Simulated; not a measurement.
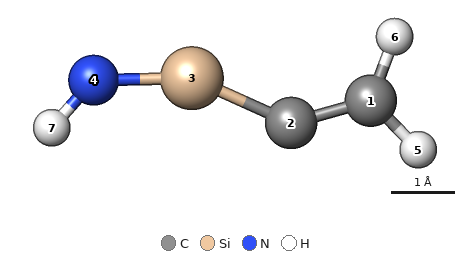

*The input geometry (ball-and-stick view, seen on its broad side; atoms are numbered from 1 in the order of the input).*

Bond lengths as drawn: C–C 1.32 Å, C–H 1.09 Å, C–Si 1.74 Å, H–N 1.01 Å and N–Si 1.57 Å.

**Single-point calculation of C2H3NSi**

System: C2H3NSi.
Method: RHF-CCSD(T), frozen core/def2-TZVPP.

The geometry comes from this level: PBE0-D4/def2-TZVP.

## Input
```yaml
crystal:
  periodic: [false, false, false]
  atoms:
    - {symbol: C, position_ang: [-1.094519, 1.371319, 0.339750]}
    - {symbol: C, position_ang: [-0.418852, 0.409465, -0.256430]}
    - {symbol: Si, position_ang: [0.748259, -0.831479, 0.110190]}
    - {symbol: N, position_ang: [1.694166, -2.034317, -0.235347]}
    - {symbol: H, position_ang: [-1.775786, 1.979710, -0.257264]}
    - {symbol: H, position_ang: [-1.039235, 1.625399, 1.395030]}
    - {symbol: H, position_ang: [1.885967, -2.520096, -1.095928]}
basis:
  gaussian: {orbitals: def2-TZVPP}
correlation: {method: ccsd_t}
```

Hardware: 2 threads of Arm Neoverse V2, 23 GiB of memory available, shared host.

Launch command:
```bash
dft run in.yaml --threads 2 --pin off --events-out ev --progress --plain --max-ram 4352MiB
```

## What the program printed
```
Functional definition: HF
  name "HF"
  cite "Fock, Z. Phys. 61, 126 (1930) doi:10.1007/BF01340294"
  parent pbe
  exchange = exact_x
  correlation = 0
1064 factors; integrals over basis functions are off by at most 1.1e-3 eV
mean field evaluation 1: about -11444.7384 eV, gradient 4.5e1 eV
mean field evaluation 2: about -11444.9379 eV, gradient 4.5e1 eV
mean field evaluation 4: about -11449.6230 eV, gradient 4.9e0 eV
mean field evaluation 8: about -11449.7384 eV, gradient 6.5e-1 eV
mean field evaluation 16: about -11449.7418 eV, gradient 2.9e-6 eV
mean field evaluation 32: about -11448.4812 eV, gradient 1.8e1 eV
mean field evaluation 64: about -11440.3563 eV, gradient 3.1e1 eV
mean field -11449.74182023 eV, -420.7702509797 hartree, gradient 2.8e-6 eV, S^2 0.000000; 2 other end points of the search recorded, 0 dependent functions left out; unrestricted orbitals would lower it
8 core orbitals not correlated: weight in the atoms' cores, before any rotation towards them, 1.000 or more for the frozen orbitals, at most 0.000 for the correlated occupied ones
reference -11449.74182023 eV, -420.7702509797 hartree; 10, 10 occupied and 159, 159 virtual orbitals, 1064 factors
second order -17.17286868 eV of doubles, -0.00000000 eV of singles
cycle   1  -17.03859457 eV  change    1.3e-1 eV  update   1.3e-1
cycle   2  -17.57323468 eV  change   -5.3e-1 eV  update   4.8e-2
cycle   3  -17.75911969 eV  change   -1.9e-1 eV  update   2.8e-2
cycle   4  -17.75328146 eV  change    5.8e-3 eV  update   9.4e-3
cycle   5  -17.75144505 eV  change    1.8e-3 eV  update   5.0e-3
cycle   6  -17.75441356 eV  change   -3.0e-3 eV  update   2.3e-3
cycle   7  -17.75441296 eV  change    5.9e-7 eV  update   1.2e-3
cycle   8  -17.75439441 eV  change    1.9e-5 eV  update   4.6e-4
cycle   9  -17.75462203 eV  change   -2.3e-4 eV  update   2.5e-4
cycle  10  -17.75460995 eV  change    1.2e-5 eV  update   1.0e-4
cycle  11  -17.75455430 eV  change    5.6e-5 eV  update   5.8e-5
cycle  12  -17.75460731 eV  change   -5.3e-5 eV  update   2.3e-5
cycle  13  -17.75459667 eV  change    1.1e-5 eV  update   9.8e-6
```

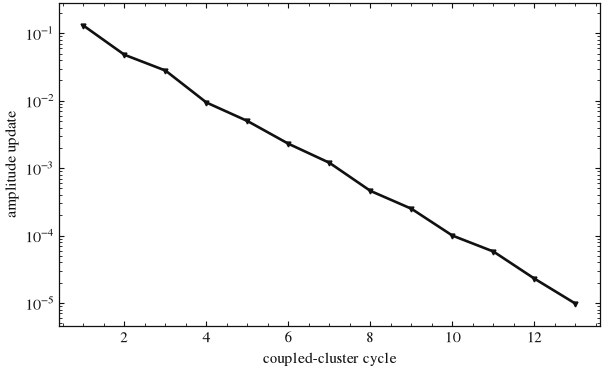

*Convergence of the coupled-cluster equations: amplitude update against the coupled-cluster cycle.*

The residual falls at every step.

```
perturbative correction -1.03470613 eV, -0.0380247488 hartree
Total energy: -11468.53112303 eV, -421.4607451216 hartree
```

## Results in brief

```csv
quantity,value
outcome,converged
total energy,−11468.5311 eV
mean-field energy,−11449.7418 eV
CCSD correlation,−17.7546 eV
(T) correction,−1.0347 eV
T1 diagnostic,0.021
SCF solution under orbital rotations,stable within restricted orbitals
wall time,31 s (CPU time 60 s)
peak memory,1.6 GiB
```
